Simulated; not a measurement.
# AlAs: thermal expansion from first principles

AlAs (space group F4̄3m, No. 216), a = 5.629 Å. Computed with LDA phonons from the program in the quasi-harmonic approximation.

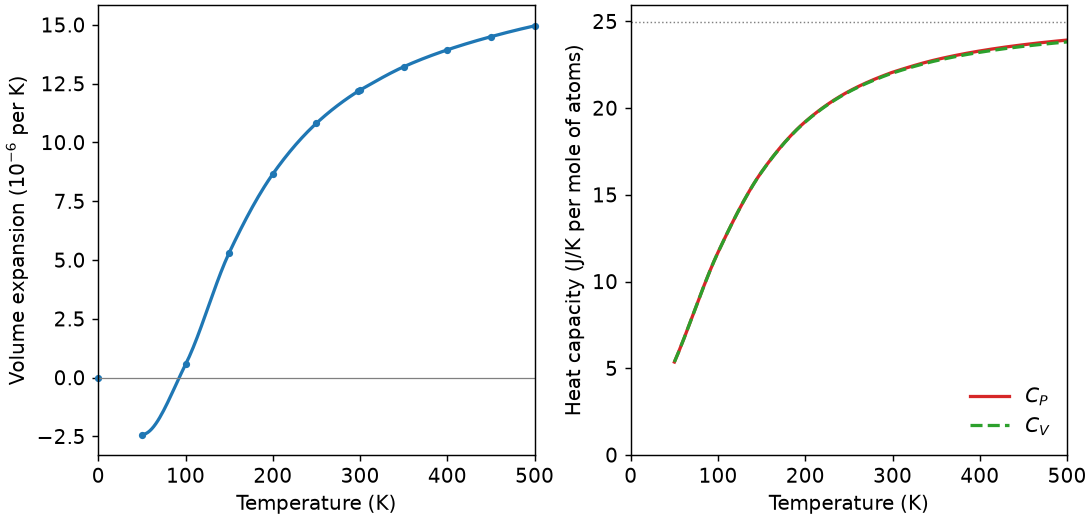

At 300 K the volume grows by 12.2 × 10⁻⁶ per kelvin, which is 4.1 × 10⁻⁶ for a length. Below about 90 K the coefficient is negative: there the crystal contracts as it warms. At 500 K the heat capacity at constant pressure exceeds that at constant volume by 0.11 J/K per mole of atoms. These are quasi-harmonic values: phonons at several volumes, no other anharmonic effects.

Run time: 7.2 min on 4 threads of Arm Neoverse V1, shared host (DFPT phonons and thermal expansion, LDA, AlAs, 2 atoms, k-mesh 8×8×8, cutoff 487.2 eV, q-mesh 4×4×4).
